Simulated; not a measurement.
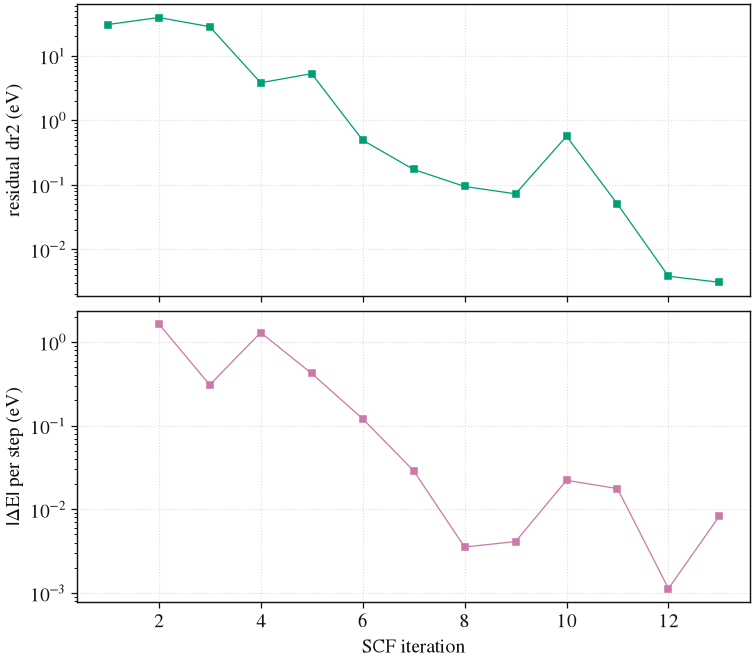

Convergence history. SCF iterations of a calculation: density residual dr2, step-to-step change of the Harris–Foulkes energy. The run: La$_{4}$YMn$_{5}$Fe$_{5}$Ge$_{10}$ (25 atoms in the cell), by DFT PBEsol, scalar-relativistic, plane waves, PAW; cutoff 420 eV, 4×4×4 k-mesh, Gaussian smearing of 0.05 eV, collinear spins. dr2 is the charge part; the magnetisation has a residual of its own.

It was still iterating, at step 13, when the time limit ended it. The residual is still falling at the last step (down to 3 × 10⁻³). The program keeps the magnetisation out of the quasi-Newton mixer until iteration 9 and then restarts the mixer with it. The residual starts near 30 and ends near 3 × 10⁻³ eV.

The PBEsol cell relaxation behind this (25 atoms in its input) was stopped at its time limit after 1.9 min of wall time on 8 threads of AMD EPYC 7R43 (Zen 3), with a peak memory of 6.9 GiB. The host was shared, so the time is rough. The program was a development build.
